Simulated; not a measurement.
# The self-interstitial Zn_i (6-fold void) in ZnO (P6_3mc) at charge +1

How does the lattice of ZnO (P6_3mc) respond to Zn_i (6-fold void) at charge +1, and which states lie at the filling edge? The model is a cell of 72 host atoms with 1 Zn put in.

Method: plane-wave PAW DFT, r2SCAN; relaxation and single points of a defect supercell at fixed charge in a uniform background.

### 1. The starting structure

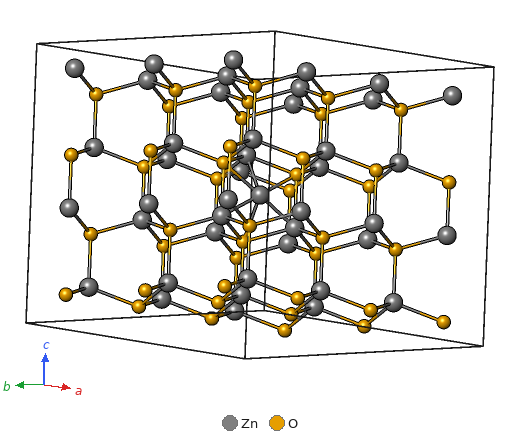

The starting structure, seen from a free direction (zinc grey, oxygen orange). Some periodic images of atoms are drawn too.

The cell holds 73 atoms: 37 Zn and 36 O. Cell: a = 9.705 Å, b = 9.705 Å, c = 10.424 Å, α = 90.0°, β = 90.0°, γ = 120.0°. It derives from ZnO (space group P6_3mc). Nearest the centre at fractional (0.719, 0.772, 0.345): Zn73 at 0.00 Å, Zn70 at 1.89 Å, O68 at 1.89 Å, O67 at 1.90 Å, O43 at 1.90 Å, Zn65 at 1.90 Å, Zn41 at 1.90 Å, Zn62 at 2.92 Å. The cell carries charge +1.

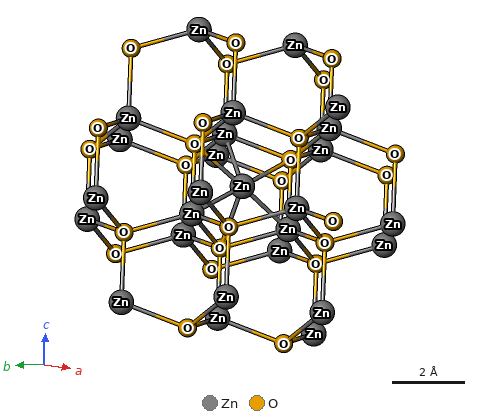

The atoms within 5 Å of the centre.

As a file:

```xyz
73
Lattice="9.7047 0.0000 0.0000 -4.8523 8.4045 0.0000 0.0000 0.0000 10.4244" Properties=species:S:1:pos:R:3 pbc="T T T"
Zn    1.6174    0.9338    2.6083
Zn    0.0000    1.8677    0.0022
O     1.6174    0.9338    4.5862
O     0.0000    1.8677    1.9801
Zn    1.6174    0.9338    7.8205
Zn    0.0000    1.8677    5.2144
O     1.6174    0.9338    9.7984
O     0.0000    1.8677    7.1923
Zn    0.0000    3.7353    2.6083
Zn   -1.6174    4.6692    0.0022
O     0.0000    3.7353    4.5862
O    -1.6174    4.6692    1.9801
Zn    0.0000    3.7353    7.8205
Zn   -1.6174    4.6692    5.2144
O     0.0000    3.7353    9.7984
O    -1.6174    4.6692    7.1923
Zn   -1.6174    6.5368    2.6083
Zn   -3.2349    7.4707    0.0022
O    -1.6174    6.5368    4.5862
O    -3.2349    7.4707    1.9801
Zn   -1.6174    6.5368    7.8205
Zn   -3.2349    7.4707    5.2144
O    -1.6174    6.5368    9.7984
O    -3.2349    7.4707    7.1923
Zn    4.8523    0.9338    2.6083
Zn    3.2349    1.8677    0.0022
O     4.8523    0.9338    4.5862
O     3.2349    1.8677    1.9801
Zn    4.8523    0.9338    7.8205
Zn    3.2349    1.8677    5.2144
O     4.8523    0.9338    9.7984
O     3.2349    1.8677    7.1923
Zn    3.2349    3.7353    2.6083
Zn    1.6174    4.6692    0.0022
O     3.2349    3.7353    4.5862
O     1.6174    4.6692    1.9801
Zn    3.2349    3.7353    7.8205
Zn    1.6174    4.6692    5.2144
O     3.2349    3.7353    9.7984
O     1.6174    4.6692    7.1923
Zn    1.6174    6.5368    2.6083
Zn    0.0000    7.4707    0.0022
O     1.6174    6.5368    4.5862
O     0.0000    7.4707    1.9801
Zn    1.6174    6.5368    7.8205
Zn    0.0000    7.4707    5.2144
O     1.6174    6.5368    9.7984
O     0.0000    7.4707    7.1923
Zn    8.0872    0.9338    2.6083
Zn    6.4698    1.8677    0.0022
O     8.0872    0.9338    4.5862
O     6.4698    1.8677    1.9801
Zn    8.0872    0.9338    7.8205
Zn    6.4698    1.8677    5.2144
O     8.0872    0.9338    9.7984
O     6.4698    1.8677    7.1923
Zn    6.4698    3.7353    2.6083
Zn    4.8523    4.6692    0.0022
O     6.4698    3.7353    4.5862
O     4.8523    4.6692    1.9801
Zn    6.4698    3.7353    7.8205
Zn    4.8523    4.6692    5.2144
O     6.4698    3.7353    9.7984
O     4.8523    4.6692    7.1923
Zn    4.8523    6.5368    2.6083
Zn    3.2349    7.4707    0.0022
O     4.8523    6.5368    4.5862
O     3.2349    7.4707    1.9801
Zn    4.8523    6.5368    7.8205
Zn    3.2349    7.4707    5.2144
O     4.8523    6.5368    9.7984
O     3.2349    7.4707    7.1923
Zn    3.2349    6.4841    3.5972
```

The host's dielectric constants go in as inputs: (5.30, 5.30, 5.34) for the electrons alone, (10.07, 10.07, 10.93) with the ions, from a response run on this crystal (DFPT, PBEsol) at that run's own cell.

The cell's shortest repeat is 9.7 Å.

The total moment is held at 1 μB.

### 2. Relaxing the atoms, r2SCAN

Random displacements of about 0.05 Å break the site symmetry at the start, so that the relaxation can reach a distorted minimum if there is one. Forces are taken at one point at (¼, ¼, ¼). The cell holds 1 electron fewer than the neutral one, with a uniform background that keeps it neutral on the whole. The electron count is odd, so at least one spin is unpaired; this run locks the moment at 1 μB.

The input, qp1_M1.relax/input.yaml:

```yaml
crystal:
  lattice:
    - [3.23489549, 0.0, 0.0]
    - [-1.61744775, 2.80150168, 0.0]
    - [0.0, 0.0, 5.2122085]
  atoms:
    - { symbol: Zn, position: [0.66666667, 0.33333333, 0.50041752] }
    - { symbol: Zn, position: [0.33333333, 0.66666667, 0.00041752] }
    - { symbol: O, position: [0.66666667, 0.33333333, 0.87989248] }
    - { symbol: O, position: [0.33333333, 0.66666667, 0.37989248] }
  supercell: [3, 3, 2]
  defects:
    - { interstitial: { symbol: Zn, position: [0.719085, 0.771503, 0.345078] } }
total_charge: 1
basis:
  ecutwfc: 500
  xc_grid: 2
hamiltonian:
  xc: r2scan
  pseudopotentials: { kind: paw, paw: { folder: soft_1 } }
kpoints:
  mp_grid: { grid: [1, 1, 1], shift: [0.25, 0.25, 0.25] }
magnetization:
  spin_polarized: true
  initial_magnetization: 1
  spin_locking: { lock_magnetization: hard }
scf:
  occupations: { method: fixed }
  max_iter: 80
output:
  forces: true
  charged_corrections: { epsilon: [5.3, 5.3, 5.34], static_epsilon: [10.07, 10.07, 10.93] }
relax:
  f_tol: 0.02
  max_steps: 80
  random_displacement: { amplitude: 0.05, seed: 877 }
checkpoint:
  write: "../qp1_M1.relax.run"
  compress: false
  write_wavefunctions: true
  write_every: 100000
```

On the command line:

```sh
$ dft run input.yaml --threads 4 --pin off --max-ram 15073MiB --backend cpu --events-out ev --progress --plain --runs-dir out
```

Numbers of over 12 decimals in the logs are rounded to 6 here.

Output:

```text
[... repeated set-up lines and file paths are left out, and long positions are rounded to six places ...]
Warning: This run holds its total moment fixed (magnetization.spin_locking.lock_magnetization: hard) and mixes its density by anderson or broyden (scf.mixing.algorithm, typed or taken by auto). [...]
Engine: dft, aarch64-unknown-linux-gnu
Pseudopotentials: kind: paw
Pseudopotential: Zn, paw, valence charge 12, recommended cutoff 500 eV (meta_gga), soft_1/Zn.paw
Pseudopotential: O, paw, valence charge 6, recommended cutoff 500 eV (meta_gga), soft_1/O.paw
Functional definition: r2SCAN
  parameter k0 = 0.174
  parameter k1 = 0.065
  parameter a1 = 4.9479
  exchange = r2scan_x(k0 = k0, k1 = k1, a1 = a1)
  correlation = r2scan_c
Crystal: 73 atoms, lattice volume = 850.248 Å³
Basis set: ecut = 500 eV, 21561 PW (Γ), exchange–correlation on 144×144×160 points (8 copies of the dense FFT grid, shifted against one another)
Bands: 403, of which v1, the nominal top of the filled ones, is band 330 counted from 1 (329 counted from 0)
Symmetry: 1 space group operations
k-points: 1
Non-local potential: Zn, projectors of the file, l = 0: 2, l = 1: 2, l = 2: 3, l = 3: 1
Non-local potential: O, projectors of the file, l = 0: 2, l = 1: 2, l = 2: 1
PAW form: soft (Blöchl's): semilocal exchange-correlation on the pseudo side does not see the compensation charge
PAW frozen core: Zn, regenerated for the run's functional (the file was generated under x = pbe(κ = 0.804, μ = 0.219515), c = pbe(β = 0.066725))
PAW frozen core: O, regenerated for the run's functional (the file was generated under x = pbe(κ = 0.804, μ = 0.219515), c = pbe(β = 0.066725))
PAW one-centre angular grid: Zn, 590 points (default); XC on 160 Gauss nodes
PAW one-centre angular grid: O, 302 points (default); XC on 160 Gauss nodes
Initial density: superposition of atomic densities (chi_scale 0.1, normalization cell, long waves kept (reshape's long-wave potential 0.44 eV rms))
Starting moments: Σ|m| = 1 μB on 73 of 73 sites
Initial wavefunctions: pseudopotential atomic-orbital guess
Functional: x = r2scan, c = r2scan; τ floored in thin density (d = 2e-4 eV/Å³)
SCF iter   1: F=—  HF=-143562.633614 eV  |F-HF|=—  |Δ(HF+E_count)|=         —  Δρ=6.63e-2 (↑6.41e-2 ↓6.63e-2)  dr2=7.75e1  dr2_τ=4.00e-1  dr2_m=8.34e-2  M=1.000 μB ∫|m|=1.044 μB  β_m=1.20  ethr=3.10e-3  ⟨swp⟩=5.0  Hψ=3368  notcnv=0  defer=140
preconditioner: auto → Resta (q_TF=auto, 2.615 Å⁻¹)  ε∞=5.7  [insulator: Δε(μ)=1.462 eV  Ē_g=15.070 eV  n_scr=242 (ndim 8)  ℏωp=32.7 eV  f_vac=0.000  ε∞_Penn≈5.7]
spin=Collinear: Resta preconditioning applied to the charge; magnetization (m = ρ↑ − ρ↓) channel mixes plain (no charge-response kernel on spin).
SCF iter   2: F=—  HF=-143545.131261 eV  |F-HF|=—  |Δ(HF+E_count)|=    1.75e1  Δρ=3.45e-2 (↑3.45e-2 ↓3.43e-2)  dr2=2.51e1  dr2_τ=8.99e-2  dr2_m=2.16e-3  M=1.000 μB ∫|m|=1.118 μB  β_m=1.20  ethr=3.10e-3  ⟨swp⟩=2.0  Hψ=1476  notcnv=0  defer=141  κ⁻¹=1.0e0(r=1)
SCF iter   3: F=—  HF=-143541.862100 eV  |F-HF|=—  |Δ(HF+E_count)|=    3.27e0  Δρ=8.92e-3 (↑8.80e-3 ↓8.92e-3)  dr2=2.90e0  dr2_τ=1.41e-2  dr2_m=3.46e-3  M=1.000 μB ∫|m|=1.109 μB  β_m=1.20  ethr=3.10e-3  ⟨swp⟩=2.0  Hψ=1474  notcnv=0  defer=142  κ⁻¹=1.5e-2(r=2)
SCF iter   4: F=—  HF=-143541.321379 eV  |F-HF|=—  |Δ(HF+E_count)|=   5.41e-1  Δρ=4.59e-3 (↑4.49e-3 ↓4.59e-3)  dr2=5.52e-1  dr2_τ=7.22e-3  dr2_m=3.99e-3  M=1.000 μB ∫|m|=1.089 μB  β_m=1.20  ethr=4.39e-4  ⟨swp⟩=3.0  Hψ=1295  notcnv=0  defer=143  κ⁻¹=9.2e-3(r=3)
SCF iter   5: F=—  HF=-143541.713865 eV  |F-HF|=—  |Δ(HF+E_count)|=   3.92e-1  Δρ=3.95e-3 (↑3.95e-3 ↓3.90e-3)  dr2=2.15e-1  dr2_τ=1.69e-3  dr2_m=1.84e-4  M=1.000 μB ∫|m|=1.085 μB  β_m=1.20  ethr=8.37e-5  ⟨swp⟩=3.0  Hψ=1477  notcnv=0  defer=143  κ⁻¹=7.8e-4(r=4)
SCF iter   6: F=—  HF=-143541.815036 eV  |F-HF|=—  |Δ(HF+E_count)|=   1.01e-1  Δρ=1.23e-3 (↑1.10e-3 ↓1.23e-3)  dr2=2.96e-2  dr2_τ=2.85e-4  dr2_m=9.30e-4  M=1.000 μB ∫|m|=1.089 μB  β_m=1.20  ethr=3.27e-5  ⟨swp⟩=3.0  Hψ=1299  notcnv=0  defer=143  κ⁻¹=3.8e-4(r=5)
SCF iter   7: F=—  HF=-143541.797803 eV  |F-HF|=—  |Δ(HF+E_count)|=   1.72e-2  Δρ=5.19e-4 (↑5.18e-4 ↓5.19e-4)  dr2=5.27e-3  dr2_τ=4.96e-5  dr2_m=1.05e-5  M=1.000 μB ∫|m|=1.088 μB  β_m=1.20  ethr=4.49e-6  ⟨swp⟩=2.5  Hψ=1261  notcnv=0  defer=143  κ⁻¹=4.3e-5(r=6)
SCF iter   8: F=—  HF=-143541.800736 eV  |F-HF|=—  |Δ(HF+E_count)|=   2.93e-3  Δρ=3.49e-4 (↑3.49e-4 ↓3.45e-4)  dr2=1.30e-3  dr2_τ=1.66e-5  dr2_m=3.92e-6  M=1.000 μB ∫|m|=1.087 μB  β_m=1.20  ethr=8.00e-7  ⟨swp⟩=2.0  Hψ=1361  notcnv=0  defer=143  κ⁻¹=1.2e-5(r=7)
SCF iter   9: F=—  HF=-143541.810404 eV  |F-HF|=—  |Δ(HF+E_count)|=   9.67e-3  Δρ=3.65e-4 (↑3.65e-4 ↓3.59e-4)  dr2=1.99e-3  dr2_τ=6.09e-6  dr2_m=1.16e-6  M=1.000 μB ∫|m|=1.088 μB  β_m=1.20  ethr=1.98e-7  ⟨swp⟩=3.0  Hψ=1334  notcnv=0  defer=143  κ⁻¹=1.7e-6(r=8)
SCF iter  10: F=—  HF=-143541.809933 eV  |F-HF|=—  |Δ(HF+E_count)|=   4.72e-4  Δρ=1.72e-4 (↑1.71e-4 ↓1.72e-4)  dr2=5.60e-4  dr2_τ=1.60e-6  dr2_m=6.99e-8  M=1.000 μB ∫|m|=1.088 μB  β_m=1.20  ethr=1.98e-7  ⟨swp⟩=2.5  Hψ=1264  notcnv=0  defer=143  κ⁻¹=5.8e-7(r=8)
SCF iter  11: F=—  HF=-143541.809555 eV  |F-HF|=—  |Δ(HF+E_count)|=   3.77e-4  Δρ=9.26e-5 (↑9.26e-5 ↓8.94e-5)  dr2=1.83e-4  dr2_τ=6.55e-7  dr2_m=1.24e-7  M=1.000 μB ∫|m|=1.088 μB  β_m=1.20  ethr=8.50e-8  ⟨swp⟩=2.0  Hψ=1256  notcnv=0  defer=143  κ⁻¹=2.3e-6(r=8)
SCF iter  12: F=—  HF=-143541.809382 eV  |F-HF|=—  |Δ(HF+E_count)|=   1.73e-4  Δρ=1.67e-5 (↑1.63e-5 ↓1.67e-5)  dr2=6.56e-6  dr2_τ=5.15e-8  dr2_m=8.02e-8  M=1.000 μB ∫|m|=1.088 μB  β_m=1.20  ethr=2.78e-8  ⟨swp⟩=2.0  Hψ=1222  notcnv=0  defer=143  κ⁻¹=1.6e-6(r=8)
SCF iter  13: F=-143541.809380 eV  HF=-143541.809379 eV  |F-HF|=1.16e-6  |Δ(HF+E_count)|=   3.10e-6  Δρ=8.68e-6 (↑8.19e-6 ↓8.68e-6)  dr2=1.02e-6  dr2_τ=1.53e-8  dr2_m=5.28e-9  M=1.000 μB ∫|m|=1.088 μB  ethr=9.95e-10  ⟨swp⟩=4.0  Hψ=2708  notcnv=0
SCF 1 converged in 13 iterations: F = -143541.809380 eV  dr2 = 1.02e-6
  greatest PAW one-centre occupation: 0.989 electrons in one spin orbital (limit 2), on the Zn atom at site 72 (counted from 0), in its partial waves of l = 2
relax step   1: F+E_penalty+E_count = -143541.80937982 eV  Δ(F+E_penalty+E_count) = +0.000e0 eV  max|allowed force component| = 1.235e1 eV/Å  Δτ_max = 0.0000 Å  (13 SCF iters, dr2 threshold 1.00e-5 eV, accepted)
[... the SCF cycles and remarks between the steps are left out from here to the last step ...]
relax step   2: F+E_penalty+E_count = -143546.68702945 eV  Δ(F+E_penalty+E_count) = -4.878e0 eV  max|allowed force component| = 4.786e0 eV/Å  Δτ_max = 0.1853 Å  (9 SCF iters, dr2 threshold 1.00e-4 eV, accepted)
[...]
SCF iter   5: F=—  HF=-143549.348054 eV  |F-HF|=—  |Δ(HF+E_count)|=   7.25e-5  Δρ=4.78e-5 (↑4.78e-5 ↓4.68e-5)  dr2=6.75e-5  dr2_τ=5.62e-7  dr2_m=1.72e-7  M=1.000 μB ∫|m|=1.053 μB  β_m=1.20  ethr=2.04e-8  ⟨swp⟩=2.0  Hψ=1003  notcnv=0  defer=136  κ⁻¹=2.5e-4(r=4)
SCF iter   6: F=—  HF=-143549.348782 eV  |F-HF|=—  |Δ(HF+E_count)|=   7.28e-4  Δρ=2.47e-5 (↑2.36e-5 ↓2.47e-5)  dr2=2.15e-5  dr2_τ=1.61e-7  dr2_m=1.70e-7  M=1.000 μB ∫|m|=1.053 μB  β_m=1.20  ethr=1.02e-8  ⟨swp⟩=2.0  Hψ=1031  notcnv=0  defer=136  κ⁻¹=8.3e-5(r=5)
SCF iter   7: F=—  HF=-143549.348785 eV  |F-HF|=—  |Δ(HF+E_count)|=   2.98e-6  Δρ=8.94e-6 (↑8.32e-6 ↓8.94e-6)  dr2=1.20e-6  dr2_τ=1.33e-8  dr2_m=5.63e-8  M=1.000 μB ∫|m|=1.053 μB  β_m=1.20  ethr=3.27e-9  ⟨swp⟩=2.0  Hψ=1328  notcnv=0  defer=136  κ⁻¹=2.6e-5(r=6)
SCF iter   8: F=—  HF=-143549.348786 eV  |F-HF|=—  |Δ(HF+E_count)|=   7.91e-7  Δρ=6.46e-6 (↑6.46e-6 ↓6.39e-6)  dr2=4.00e-7  dr2_τ=5.80e-9  dr2_m=4.10e-10  M=1.000 μB ∫|m|=1.053 μB  β_m=1.20  ethr=1.82e-10  ⟨swp⟩=2.0  Hψ=1323  notcnv=0  defer=136  κ⁻¹=1.6e-6(r=7)
SCF iter   9: F=—  HF=-143549.348788 eV  |F-HF|=—  |Δ(HF+E_count)|=   1.63e-6  Δρ=2.74e-6 (↑2.73e-6 ↓2.74e-6)  dr2=1.12e-7  dr2_τ=1.13e-9  dr2_m=3.08e-10  M=1.000 μB ∫|m|=1.053 μB  β_m=1.20  ethr=6.07e-11  ⟨swp⟩=2.0  Hψ=1325  notcnv=0  defer=136  κ⁻¹=4.0e-7(r=8)
SCF iter  10: F=-143549.348788 eV  HF=-143549.348788 eV  |F-HF|=2.44e-9  |Δ(HF+E_count)|=   2.35e-7  Δρ=1.04e-6 (↑1.02e-6 ↓1.04e-6)  dr2=2.20e-8  dr2_τ=2.08e-10  dr2_m=1.81e-10  M=1.000 μB ∫|m|=1.053 μB  ethr=1.52e-11  ⟨swp⟩=4.0  Hψ=2433  notcnv=0
SCF 8 converged in 10 iterations: F = -143549.348788 eV  dr2 = 2.20e-8
relax step   8: F+E_penalty+E_count = -143549.34878788 eV  Δ(F+E_penalty+E_count) = -3.550e-3 eV  max|allowed force component| = 9.402e-3 eV/Å  Δτ_max = 0.0403 Å  (10 SCF iters, accepted)
NSCF: frozen V_eff on 1 k-points
the band table was solved once a step of the walk had ended and its energy, with any forces and stress, was formed, with the checks that follow a solve (3147 applications of the Hamiltonian). They found nothing against the state; [...]
iter 1 solved again at ethr=3.34e-12 eV; its pass at ethr=3.10e-3 eV (dr2=2.20e-8 eV) is discarded
SCF iter   1: F=—  HF=-143549.348788 eV  |F-HF|=—  |Δ(HF+E_count)|=         —  Δρ=1.04e-6 (↑1.02e-6 ↓1.04e-6)  dr2=2.20e-8  dr2_τ=2.08e-10  dr2_m=1.80e-10  M=1.000 μB ∫|m|=1.053 μB  β_m=1.20  ethr=3.34e-12  ⟨swp⟩=3.0  Hψ=2963  notcnv=0
SCF iter   2: F=-143549.348788 eV  HF=-143549.348788 eV  |F-HF|=2.82e-9  |Δ(HF+E_count)|=   1.72e-9  Δρ=7.51e-7 (↑7.51e-7 ↓7.50e-7)  dr2=1.32e-8  dr2_τ=1.09e-10  dr2_m=1.13e-11  M=1.000 μB ∫|m|=1.053 μB  ethr=3.33e-12  ⟨swp⟩=2.0  Hψ=1473  notcnv=0
SCF 9 converged in 2 iterations: F = -143549.348788 eV  dr2 = 1.32e-8
NSCF: frozen V_eff on 1 k-points
the band table was solved once a step of the walk had ended and its energy, with any forces and stress, was formed, with the checks that follow a solve (2267 applications of the Hamiltonian). They found nothing against the state; [...]
SCF converged after 2 iterations
Stability not checked: this state was not tested for a lower state beside it, because the mixer in use, unlike msr1, does not test its closes by its own steps (another_mixer; see scf.mixing.algorithm and scf.lower_state_search)
Magnetization: 1.0000 μB (330.0000 up, 329.0000 down)
Absolute magnetization: 1.0725 μB (∫|ρ↑−ρ↓|, with the PAW one-centre terms)
Spin contamination: 0.0004 ħ² per cell (⟨S²⟩ above its minimum at these occupations)
Per-site moments (μB) at R_I (Å): [(0.000998633, 0.805577), (0.000905851, 0.809860), (0.014216, 0.811253), [... 70 left out ...]
Free energy (F): -143549.348788 eV
Harris-Foulkes:  -143549.348788 eV  (|F-HF|=2.82e-9)
Internal energy: -143549.348788 eV  (E = F + TS)
E sigma→0 (E₀):  -143549.348788 eV
Fermi energy:    9.540795 (↑ 9.540795, ↓ 6.989735) eV
--- Per-component energies (eV) ---
  E_band       = 1013.458930
  E_kinetic    = 11486.348057
  E_local      = -81547.269531  (includes V_loc(G=0)·N_el)
  E_nonlocal   = 32631.065310
  E_hartree    = 30770.213410
  E_xc         = -5111.146885
  E_vxc        = -5531.312718  (∫ρ·V_xc dr)
  E_paw        = -76915.215918  (= ΣΔE_a)
  E_vpaw       = -17890.608208  (= ΣTr[D̂ρ^β])
  E_aug_tail   = 0.011814  (compensation charges beyond the density's cutoff)
  E_vtau       = 324.802779  (kinetic-family band-sum trace: ∫τ·v_τ [+ j·A + Jᵃ·Aᵃ] dr)
  E_ewald      = -54855.448340
  E_core_change = -7.906705  (= ΣΔE_core)
  E_smearing   = -0.000000  (= −TS)
  E_closure    = 0.000000  (closes the sum)
  E_deformation_potential = 14.405299  (in the stress; not in F)
  Σ components = -143549.348788   (vs F -143549.348788, Δ=0.00e0)
--- Forces (eV/Å), atoms counted from 1 ---
  atom   1  Zn    -0.00317877    -0.00090173    -0.00224932
  atom   2  Zn    -0.00408366     0.00159374     0.00165064
  [... 35 atoms left out ...]
  atom  38  Zn    -0.00132112     0.00069458     0.00009378
  [... 2 atoms left out ...]
  atom  41  Zn     0.00169001    -0.00402762    -0.00237281
  [... 1 atom left out ...]
  atom  43  O     -0.00137281     0.00117522    -0.00142359
  [... 16 atoms left out ...]
  atom  60  O     -0.00046372     0.00659637     0.00475541
  [... 1 atom left out ...]
  atom  62  Zn     0.00244161    -0.00159759     0.00167723
  [... 2 atoms left out ...]
  atom  65  Zn    -0.00286120    -0.00666852    -0.00251519
  [... 1 atom left out ...]
  atom  67  O      0.00340433     0.00275137    -0.00147135
  atom  68  O      0.00172663    -0.00052945     0.00868742
  [... 1 atom left out ...]
  atom  70  Zn    -0.00035909    -0.00174069    -0.00228777
  [... 2 atoms left out ...]
  atom  73  Zn     0.00090339    -0.00943467    -0.00253848
  max |Σ_I F_I| component: 6.39e-3 eV/Å
--- Charged-cell corrections in eV (Makov–Payne, q = +1.000 e, ε = [10.070, 10.070, 10.930]) ---
  F (periodic)     = -143549.348788  (uncorrected; the corrections below are reported, never added to it)
  E_corr1          = +0.209311  (monopole, q²α_M/2ε̄L, of the cell on which ε is isotropic)
  F Makov-Payne    = -143549.139477  (F + E_corr1; no measured alignment; for a localised charge, not one spread in a band: unchecked)
  no potential alignment in this run, which stands beside a crystal: run the host's input off dft write-host-input, and read the two finished runs by dft place-levels (neither reads a slab, a wire or a sheet, whose cell leaves a vacuum)
--- Band table (eV) ---
  k-point 0 ↑: bands = ["-12.0907", "-11.9218", "-11.8179", "-11.7784", [... 395 left out ...] "17.8609", "17.9248", "18.0017", "18.0932"]
  k-point 0 ↓: bands = ["-12.0535", "-11.8946", "-11.7906", "-11.7508", [... 395 left out ...] "17.8986", "17.9590", "18.0337", "18.1214"]
--- Relaxed structure (8 steps of the walk, 8 accepted, 0 SCFs on fresh bases) ---
  F+E_penalty+E_count = -143549.34878788 eV   max|allowed force component| = 9.402e-3 eV/Å
  atoms:
    - { symbol: Zn, position: [0.222349, 0.113851, 0.251583] }
    - { symbol: Zn, position: [0.112361, 0.222666, 0.001563] }
    [... 35 atoms left out ...]
    - { symbol: Zn, position: [0.428677, 0.548829, 0.515193] }
    [... 2 atoms left out ...]
    - { symbol: Zn, position: [0.544416, 0.789637, 0.231481] }
    [... 1 atom left out ...]
    - { symbol: O, position: [0.560801, 0.775239, 0.438230] }
    [... 16 atoms left out ...]
    - { symbol: O, position: [0.776427, 0.559249, 0.194520] }
    [... 1 atom left out ...]
    - { symbol: Zn, position: [0.787795, 0.548675, 0.515261] }
    [... 2 atoms left out ...]
    - { symbol: Zn, position: [0.913077, 0.789972, 0.231018] }
    [... 1 atom left out ...]
    - { symbol: O, position: [0.882501, 0.775423, 0.438277] }
    - { symbol: O, position: [0.775835, 0.884196, 0.195140] }
    [... 1 atom left out ...]
    - { symbol: Zn, position: [0.787288, 0.907512, 0.515777] }
    [... 2 atoms left out ...]
    - { symbol: Zn, position: [0.668791, 0.669217, 0.353811] }
```

It took 10 min on 4 threads of Arm Neoverse V2, shared host; peak memory 5.1 GiB.

(Continued in part 2 of 2.)

[Logs are printed without paths, hosts, clocks, repeated set-up lines and the standing remarks that a program may print on its own settings, such as how far it seeks lower states.]

[Hosts, paths, dates, database ids (printed as entryN), source tags and the programs' standing remarks are cut or masked in the printed files.]

[A defect's name tells the site on which it was built; relaxed atoms can leave that site.]

[For some hosts the program warned that the k-mesh of the response run may be too coarse for force constants and the static dielectric constant; such warnings are not shown here.]
